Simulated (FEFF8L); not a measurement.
# Fine structure above the Ce K edge of CePt₃Si at several temperatures

CePt₃Si in the tetragonal space group P4mm, a = 4.077 Å and c = 5.493 Å. The EXAFS of the Ce atoms was computed with FEFF from the structure: scattering paths within 6.1 Å, amplitude factor 1. Left: the oscillations, weighted by k². Right: the size of their Fourier transform over k from 3 to 14.5 1/Å. The nearest neighbours are four Pt at 2.97 Å, four Si at 3.29 Å, four Pt at 3.35 Å and four Pt at 3.49 Å.

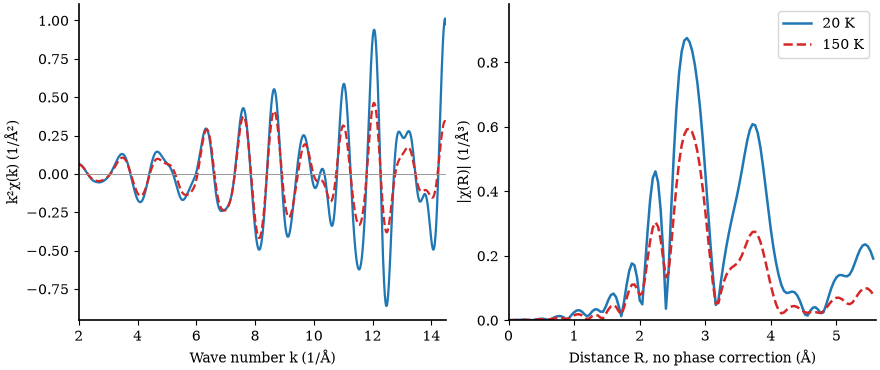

From 20 to 150 K the oscillations between 8 and 12 1/Å shrink to 64 % of their size, and the transform's peak at 2.72 Å, the highest at 20 K, to 68 %. The thermal motion of the atoms smears the distances, which damps the signal more the larger k is. Its size comes from a correlated Debye model with an assumed Debye temperature of 210 K, not from measured or computed vibrations. One Debye temperature serves for all pairs, so stiff bonds are damped too much and soft ones too little. The atoms keep the same mean places at all temperatures: expansion and changes of structure are left out. The cell comes from a calculation, not from diffraction.

Measured cost of the runs behind these results (FEFF8L, CeSiPt3, core hole full), all on 1 thread of Arm Neoverse N1, shared host:

| run | wall time |
| --- | --- |
| EXAFS paths | 13 s |
| EXAFS from stored paths | 0.07 s |

Each time is that of one step. Some steps read the files of earlier runs, which need not all be listed here.
